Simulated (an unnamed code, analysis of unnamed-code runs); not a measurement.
## Ca_Al in AlN (P6_3mc): charge-transition levels and formation energies

Charge states of Ca_Al in AlN (P6_3mc), set against the band edges. Model: a cell of 72 host atoms with 1 Al taken out and 1 Ca put in.

Calculated with the unnamed code; place-levels on PBE runs: charge-transition levels and formation energies with image-charge correction and potential alignment at the atomic sites; PAW set soft_1.

**1. The structure**

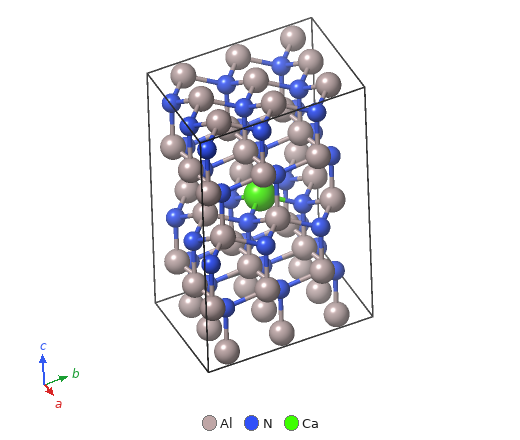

The cell as given, slightly off an axis (aluminium light grey, nitrogen blue, calcium green). Some periodic images of atoms are drawn too.

The cell holds 72 atoms: 35 Al, 36 N and 1 Ca. Its edges and angles: a = 9.389 Å, b = 9.389 Å, c = 10.035 Å, α = 90.0°, β = 90.0°, γ = 120.0°. It derives from AlN (space group P6_3mc). Nearest the centre at fractional (0.444, 0.556, 0.500): Ca34 at 0.00 Å, N11 at 1.90 Å, N43 at 1.90 Å, N35 at 1.90 Å, N40 at 1.91 Å, Al13 at 3.09 Å, Al9 at 3.09 Å, Al41 at 3.09 Å.

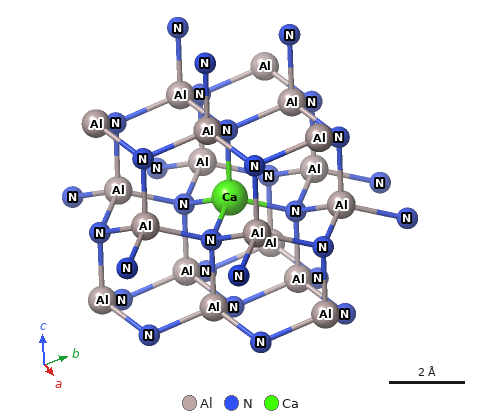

The atoms within 5 Å of the centre.

Coordinates:

```xyz
72
Lattice="9.3893 0.0000 0.0000 -4.6946 8.1313 0.0000 0.0000 0.0000 10.0348" Properties=species:S:1:pos:R:3 pbc="T T T"
Al    1.5649    0.9035    2.5049
Al    0.0000    1.8070    5.0136
N     1.5649    0.9035    4.4192
N     0.0000    1.8070    1.9104
Al    1.5649    0.9035    7.5223
Al    0.0000    1.8070   10.0310
N     1.5649    0.9035    9.4366
N     0.0000    1.8070    6.9279
Al    0.0000    3.6139    2.5049
Al   -1.5649    4.5174    5.0136
N     0.0000    3.6139    4.4192
N    -1.5649    4.5174    1.9104
Al    0.0000    3.6139    7.5223
Al   -1.5649    4.5174   10.0310
N     0.0000    3.6139    9.4366
N    -1.5649    4.5174    6.9279
Al   -1.5649    6.3244    2.5049
Al   -3.1298    7.2279    5.0136
N    -1.5649    6.3244    4.4192
N    -3.1298    7.2279    1.9104
Al   -1.5649    6.3244    7.5223
Al   -3.1298    7.2279   10.0310
N    -1.5649    6.3244    9.4366
N    -3.1298    7.2279    6.9279
Al    4.6946    0.9035    2.5049
Al    3.1298    1.8070    5.0136
N     4.6946    0.9035    4.4192
N     3.1298    1.8070    1.9104
Al    4.6946    0.9035    7.5223
Al    3.1298    1.8070   10.0310
N     4.6946    0.9035    9.4366
N     3.1298    1.8070    6.9279
Al    3.1298    3.6139    2.5049
Ca    1.5649    4.5174    5.0136
N     3.1298    3.6139    4.4192
N     1.5649    4.5174    1.9104
Al    3.1298    3.6139    7.5223
Al    1.5649    4.5174   10.0310
N     3.1298    3.6139    9.4366
N     1.5649    4.5174    6.9279
Al    1.5649    6.3244    2.5049
Al    0.0000    7.2279    5.0136
N     1.5649    6.3244    4.4192
N     0.0000    7.2279    1.9104
Al    1.5649    6.3244    7.5223
Al    0.0000    7.2279   10.0310
N     1.5649    6.3244    9.4366
N     0.0000    7.2279    6.9279
Al    7.8244    0.9035    2.5049
Al    6.2595    1.8070    5.0136
N     7.8244    0.9035    4.4192
N     6.2595    1.8070    1.9104
Al    7.8244    0.9035    7.5223
Al    6.2595    1.8070   10.0310
N     7.8244    0.9035    9.4366
N     6.2595    1.8070    6.9279
Al    6.2595    3.6139    2.5049
Al    4.6946    4.5174    5.0136
N     6.2595    3.6139    4.4192
N     4.6946    4.5174    1.9104
Al    6.2595    3.6139    7.5223
Al    4.6946    4.5174   10.0310
N     6.2595    3.6139    9.4366
N     4.6946    4.5174    6.9279
Al    4.6946    6.3244    2.5049
Al    3.1298    7.2279    5.0136
N     4.6946    6.3244    4.4192
N     3.1298    7.2279    1.9104
Al    4.6946    6.3244    7.5223
Al    3.1298    7.2279   10.0310
N     4.6946    6.3244    9.4366
N     3.1298    7.2279    6.9279
```

The host's dielectric constants go in as inputs: (4.49, 4.49, 4.72) for the electrons alone, (8.15, 8.15, 9.65) with the ions, computed on the host (DFPT, PBEsol, on the r2SCAN cell), and a cell off the functional's own equilibrium shifts the ionic part.

The cell's shortest repeat is 9.4 Å.

**2. Charge states**

A transition level is the Fermi level at which two charge states cost the same, so each charge needs its own total energy, at its own relaxed structure.

Each atom starts 0.05 Å or so off its site in a random direction: a symmetric start keeps its symmetry, and would miss off-centre moves and Jahn–Teller distortions. Forces are taken at the zone centre alone. The cell holds 1 electron fewer than the neutral one, with a uniform background that keeps it neutral on the whole.

The sampling was tested on the host first: at the k-points planned (1x1x1 Gamma-centred) its energy lies 0.046 eV an atom from the dense-mesh value, so the final energies take a denser sampling.

One of the inputs; charge, spin and start change from state to state.

The input, qp1.relax_smeared/input.yaml:

```yaml
crystal:
  lattice:
    - [3.12975696, 3.0e-08, 0.0]
    - [-1.5648785, 2.71044902, 0.0]
    - [0.0, 0.0, 5.0174033]
  atoms:
    - { symbol: Al, position: [0.66666667, 0.33333333, 0.49923537] }
    - { symbol: Al, position: [0.33333333, 0.66666667, 0.99923537] }
    - { symbol: "N", position: [0.66666667, 0.33333333, 0.88076463] }
    - { symbol: "N", position: [0.33333333, 0.66666667, 0.38076463] }
  supercell: [3, 3, 2]
  defects: [{ substitution: { at: 33, symbol: Ca } }]
total_charge: 1
basis:
  ecutwfc: 420
  xc_grid: 2
hamiltonian:
  xc: pbe
  pseudopotentials: { kind: paw, paw: { folder: soft_1 } }
kpoints:
  mp_grid: { grid: [1, 1, 1] }
scf:
  occupations: { method: fermi_dirac, width: 0.01 }
  max_iter: 60
output:
  forces: true
  charged_corrections: { epsilon: [4.49, 4.49, 4.72], static_epsilon: [8.15, 8.15, 9.65] }
relax:
  f_tol: 0.01
  max_steps: 80
  random_displacement: { amplitude: 0.05, seed: 9861 }
checkpoint:
  write: "../qp1.relax_smeared.run"
  compress: false
  write_wavefunctions: true
  write_every: 100000
```

Launch:

```bash
$ dft run input.yaml --threads 4 --pin off --max-ram 7536MiB --backend cpu --events-out ev --progress --plain --runs-dir out
```

The relaxed structure is kept and the sampling changed to a 2×2×2 shifted mesh.

The run of this state that the levels use, under PBE:

The input, qp1.point/input.yaml:

```yaml
crystal:
  checkpoint: "../qp1.relax_smeared.run"
  host: checkpoint
total_charge: 1
basis:
  ecutwfc: 420
  xc_grid: 2
hamiltonian:
  xc: pbe
  pseudopotentials: { kind: paw, paw: { folder: soft_1 } }
kpoints:
  mp_grid: { grid: [2, 2, 2], shift: [0.5, 0.5, 0.5] }
scf:
  occupations: { method: fermi_dirac, width: 0.01 }
  max_iter: 60
output:
  forces: true
  eigenvalues: true
  charged_corrections:
    epsilon: [4.49, 4.49, 4.72]
    static_epsilon: [8.15, 8.15, 9.65]
    defect_position: [0.444444, 0.555556, 0.499618]
  eigenstates: { localisation: true }
  populations: true
  band_densities: [{ bands: [v1, v1] }, { bands: [c1, c1] }]
  write_density: true
  write_potential: true
  volumetric_format: npy
checkpoint:
  read: "../qp1.relax_smeared.run"
  write: "../qp1.point.run"
  compress: false
  write_wavefunctions: false
  write_every: 100000
```

Relaxations under PBE at the zone centre alone; times on 4 threads of Arm Neoverse V1, shared host:

```tsv
charge	moment (μB)	occupations	outcome	steps	largest displacement against the far atoms (Å)	time
0	1	fermi-dirac	converged	11	0.38	2.2 min
+1	0	fermi-dirac	converged	7	0.32	39 s
+1	2	fermi-dirac	converged	10	0.36	1.8 min
```

Single points under PBE at a 2×2×2 shifted mesh; times on 4 threads of Arm Neoverse V1, shared host:

```tsv
charge	moment (μB)	occupations	outcome	time
0	1	fermi-dirac	converged	2.2 min
+1	0	fermi-dirac	converged	66 s
+1	2	fermi-dirac	converged	1.8 min
```

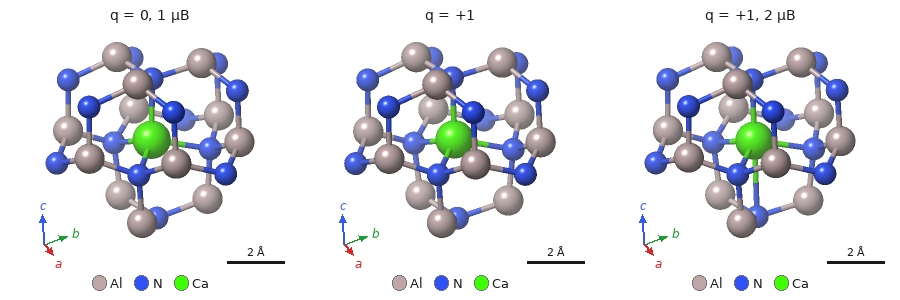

The structures near the centre after relaxation with PBE, by charge.

Distances (Å) from Ca34 to the nearest atoms after relaxation with PBE:

```tsv
charge	moment (μB)	1.	2.	3.	4.	5.	6.
0	1	N 2.18	N 2.19	N 2.19	N 2.28	N 2.94	Al 3.09
+1	0	N 2.19	N 2.19	N 2.19	N 2.30	N 2.94	Al 3.11
+1	2	N 2.21	N 2.21	N 2.22	N 2.27	N 2.85	Al 3.09
```

**3. place-levels, PBE**

A charged cell interacts with its images and the background, and its potential has another zero than the host's. place-levels removes the first by a point-charge model, screened by the static dielectric constant since the ions have relaxed around the charge, and the second by comparing potentials at atoms far from the defect.

The host is a run of the defect-free crystal in the same cutoffs, grids and k-points, so that basis and sampling errors cancel in part in the differences. Its band edges come from a run of the primitive cell that searches the zone for them. The host is run in a cell of 36 atoms on a matching mesh. Chemical potentials are energies per atom of Al (fcc) and Ca (fcc), run with the same functional and cutoff.

The input, levels.point.yaml:

```yaml
host:
  run: host.point.run
  levels_from: { run: edges.point.run }
states: [q0_M1.point.run, qp1.point.run, qp1_M2.point.run]
geometry_from:
  q0_M1.point.run: q0_M1.relax_smeared.run
  qp1.point.run: qp1.relax_smeared.run
  qp1_M2.point.run: qp1_M2.relax_smeared.run
  host.point.run: host.relax.run
chemical_potentials:
  Al:
    energy: -537.508808
    dataset: <sha256 of the dataset>
  Ca:
    energy: -1816.860137
    dataset: <sha256 of the dataset>
epsilon: [4.49, 4.49, 4.72]
static_epsilon: [8.15, 8.15, 9.65]
vertical:
  - { from: qp1.point.run, to: qp1.point_neutral.run }
  - { from: qp1_M2.point.run, to: qp1_M2.point_neutral.run }
```

Launch:

```bash
$ dft place-levels levels.point.yaml -- --threads 4 --pin off --max-ram 7536MiB
```

Numbers of over 12 decimals in the logs are rounded to 6 here.

The log of the run:

```text
[... repeated set-up lines and file paths are left out, and long positions are rounded to six places ...]
(+1/0) 0.000 eV above the valence edge (-0.011 eV without the band-filling correction), 4.021 eV under the conduction edge
formation energy of charge +1: +4.308 eV with the Fermi level at the valence edge
formation energy of charge 0: +4.308 eV with the Fermi level at the valence edge
vertical +1 to 0: no energy, since no alignment is typed
  the change from vertical[0].from (qp1.point.run) to vertical[0].to (qp1.point_neutral.run): by its potential at epsilon [4.49, 4.49, 4.72] it stands at 0.486 0.512 0.471, with an rms radius of about 3.5 Å (1.7 1.7 2.5 Å across the planes of the cell's [...]
vertical +1 to 0: no energy, since no alignment is typed
  the change from vertical[1].from (qp1_M2.point.run) to vertical[1].to (qp1_M2.point_neutral.run): by its potential at epsilon [4.49, 4.49, 4.72] it stands at 0.519 0.482 0.439, with an rms radius of about 2.6 Å (1.7 1.7 1.0 Å across the planes of the cell's [...]
  edges by pbe of host.levels_from (edges.point.run), its mesh sampled to repeats of 30.10 Å (the valence edge +0.198 eV and the conduction edge -0.666 eV from those of the host's own run), gap 4.021 eV; the host is sampled to repeats of 18.78 Å
  the defect's cells are sampled to repeats of 18.78 Å, like sampling
  charge +1: -34555.3397 eV with its correction of +0.350 eV, at epsilon [8.15, 8.15, 9.65], aligned at sites: +0.0894 eV, mean over 33 atomic sites at or beyond 4.69 Å from the host's site at [0.4444, 0.5556, 0.4993] by the defect at [0.4444, 0.5556, [...]
  charge 0: +0.000 eV for its dipole among its images, +0.000 omitted
  charge +1: states[1] (qp1.point.run) stands 0.220 eV higher, with a moment of 0.00 μB against 2.00
  states[1] (qp1.point.run): levels filled in part (TS 0.021 eV): its energy is of no whole electron's
  of states[2] (qp1_M2.point.run): it parts from the run at its places by a charge that spreads by about 1.7 Å along one vector (1.4 Å or more is wide), by its potential at epsilon [4.49, 4.49, 4.72], taken for that of held ions (one typed too small widens [...]
  of states[0] (q0_M1.point.run): its displacements don't fall off away from the defect: farther atoms stand 0.016 Å off the host's places. [...]
  of states[1] (qp1.point.run): it parts from the run at its places by a charge that spreads by about 2.5 Å along one vector (1.7 Å or more is wide), by its potential at epsilon [4.49, 4.49, 4.72], taken for that of held ions (one typed too small widens it), [...]
  vertical[0].from (qp1.point.run): levels filled in part (TS 0.021 eV): its energy is of no whole electron's
  of vertical[0].from (qp1.point.run): its displacements don't fall off away from the defect: farther atoms stand 0.018 Å off the host's places. [...]
  vertical[0].to (qp1.point_neutral.run): levels filled in part (TS 0.003 eV): its energy is of no whole electron's
  of vertical[0].to (qp1.point_neutral.run): its displacements don't fall off away from the defect: farther atoms stand 0.018 Å off the host's places. [...]
  of vertical[1].from (qp1_M2.point.run): its displacements don't fall off away from the defect: farther atoms stand 0.017 Å off the host's places. [...]
  of vertical[1].to (qp1_M2.point_neutral.run): its displacements don't fall off away from the defect: farther atoms stand 0.017 Å off the host's places. [...]
```

Run time: 0.44 s. Hardware: 4 threads of Arm Neoverse V1, shared host.

Levels between the charges placed, in eV above the valence top:

```tsv
	gap (eV)	(+1/0)
PBE	4.02	0.00
```

Corrections by state:

```tsv
charge	moment (μB)	image terms and alignment (eV)	band filling (eV)	ε used	over the lowest of its charge, as the program ranks them, band filling apart (eV)
+1	2.0	0.350	-0.011	principal values (8.15, 8.15, 9.65)	0.000
0	1.0	0.000	-	-	0.000
+1	0.0	0.335	-	principal values (8.15, 8.15, 9.65)	0.220
```

The charged structures listed were also run neutral, and place-levels reads from each pair, by the potential or the spins, how wide the charge is by which they differ; that can be the carrier of either run.

```tsv
charge	rms radius (Å)	spread where it is widest against the cell (Å)	wide from (Å)	reading
+1	2.6	1.69	1.41	wide
```

The neutral runs of these pairs need not share the spin of the lowest neutral state, and very wide values only mean spread over the cell.

From the program's caveats on the states, each cut to its opening words:

- charge +1 (2 μB): it parts from the run at its places by a charge that spreads by about 1.7 Å along one vector (1.4 Å or more is wide), by its potential at epsilon [4.49, 4.49, [...]
- charge +1 (2 μB): a band-filling correction moves a carrier to the host's band edge, which changes its energy by -0.011 eV
- charge +1 (2 μB): its alignment with the host at atomic sites is doubtful: the mean over the far sites moves by -0.0926 eV from their farther parts to their nearer, more than [...]
- charge +1 (2 μB): the host's ions (past the first shell or, of a walk that freed a part, those that it held) aren't shown at rest: they stand up to 0.118 Å off their sites, 2.36 [...]
- charge +1 (2 μB): its displacements don't fall off away from the defect: farther atoms stand 0.017 Å off the host's places
- charge 0 (1 μB): its displacements don't fall off away from the defect: farther atoms stand 0.016 Å off the host's places
- charge +1: it parts from the run at its places by a charge that spreads by about 2.5 Å along one vector (1.7 Å or more is wide), by its potential at epsilon [4.49, 4.49, [...]
- charge +1: its alignment with the host at atomic sites is doubtful: the mean over the far sites moves by -0.0848 eV from their farther parts to their nearer, more than [...]
- charge +1: the host's ions (past the first shell or, of a walk that freed a part, those that it held) aren't shown at rest: they stand up to 0.089 Å off their sites, 1.98 [...]
- charge +1: its sublattices stand up to 0.0071 Å off the host's, which by the two runs' forces adds about +0.01 eV to its energy against the host's, and moves the band [...]
- charge +1: its displacements don't fall off away from the defect: farther atoms stand 0.018 Å off the host's places

Formation energies (eV), elemental references (Δμ(Al) = 0.00 eV, Δμ(Ca) = 0.00 eV):

```tsv
charge	Fermi level at the valence top	at the conduction bottom
+1	4.31	8.33
0	4.31	4.31
```

Charge transition levels, in eV, zero at the valence-band top of the host:

```tsv
	conduction bottom	valence top
Ca_Al	4.02	0.00
```

```tsv
	level	energy (eV)
Ca_Al	(+1/0)	0.00
```

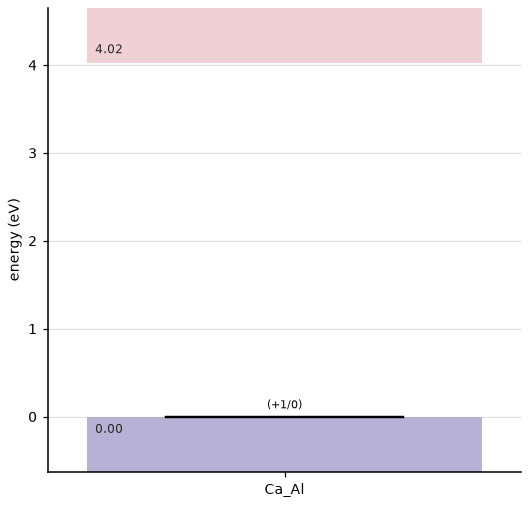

Charge transition levels. Shaded: valence and conduction bands.

**4. Effect of the sampling**

The relaxations' own energies give the levels at their sampling, for comparison.

The input, levels.relax_mesh.yaml:

```yaml
host:
  run: host.relax.run
  levels_from: { run: edges.relax.run }
states: [q0_M1.relax_smeared.run, qp1.relax_smeared.run, qp1_M2.relax_smeared.run]
chemical_potentials:
  Al:
    energy: -537.508808
    dataset: <sha256 of the dataset>
  Ca:
    energy: -1816.860137
    dataset: <sha256 of the dataset>
```

Launch:

```bash
$ dft place-levels levels.relax_mesh.yaml -- --threads 4 --pin off --max-ram 7536MiB
```

The log of the run:

```text
(+1/0) 0.055 eV above the valence edge, 3.966 eV under the conduction edge
formation energy of charge +1: +3.888 eV with the Fermi level at the valence edge
formation energy of charge 0: +3.943 eV with the Fermi level at the valence edge
  edges by pbe of host.levels_from (edges.relax.run), its mesh sampled to repeats of 30.10 Å (the valence edge -0.055 eV and the conduction edge -0.037 eV from those of the host's own run), gap 4.021 eV; the host is sampled to repeats of 9.39 Å
[... the lines on each state left out ...]
```

Wall time 0.16 s (4 threads).

Levels between neighbouring charges, in eV above the valence top:

```tsv
	gap (eV)	(+1/0)
the zone centre alone	4.02	0.06
a 2×2×2 shifted mesh	4.02	0.00
```

Going from the zone centre alone to a 2×2×2 shifted mesh moves formation energies against the elements by up to 0.42 eV; band-filling terms, which differ between samplings, are in these energies.

**5. Summary of results**

| Item | Value |
| --- | --- |
| gap of the host | 4.02 eV (PBE) |
| level (plus 1/0) | 0.00 eV above the valence top (-0.01 eV above the valence top without the band-filling term) |
| lowest of the charges placed, just above the valence top (0.02 eV) | 0 |
| lowest of the charges placed, just below the conduction bottom (0.02 eV) | 0 |
| lowest formation energy at mid-gap of the charges run, elemental references | 4.31 eV |

Of the charges placed (0 and +1), 0 is the lowest from 0.02 eV above the valence top to 0.02 eV below the conduction bottom, a gap of 4.02 eV. Charges below 0 were not placed, so these runs say nothing of levels that involve them. States placed: +1 at 2 μB and 0 μB; 0 at 1 μB. Other spin states or structures, where not listed, weren't placed. The program finds carriers beyond a band edge of the host and adds a band-filling term at charge +1 (-0.01 eV); steps to such a charge show no bound level, and a defect level inside a band would be read the same way. Ca is taken at its element; compounds, which aren't counted here, bound the chemical potentials and would shift these formation energies. Going from the zone centre alone to a 2×2×2 shifted mesh moves formation energies against the elements by up to 0.42 eV; band-filling terms, which differ between samplings, are in these energies. The program doubts the alignment of potentials for at least one state, a sign that the cell is small. Keep in mind: PBE makes the gap too small and tends to spread out bound carriers; where a gas molecule sets a chemical potential or the host's formation energy, its binding is uncorrected; force components of up to 0.25 eV/Å remain in a run at the final settings.

[Logs are printed without paths, hosts, clocks, repeated set-up lines and the standing remarks that a program may print on its own settings, such as how far it seeks lower states.]

[Hosts, paths, dates, database ids (printed as entryN), source tags and the programs' standing remarks are cut or masked in the printed files.]

[Where a table of states has a column of steps, it counts the stored structures, which are thinned; the runs took as many ionic steps or more.]

[A defect's name tells the site on which it was built; relaxed atoms can leave that site.]

[For some hosts the program warned that the k-mesh of the response run may be too coarse for force constants and the static dielectric constant; such warnings are not shown here.]
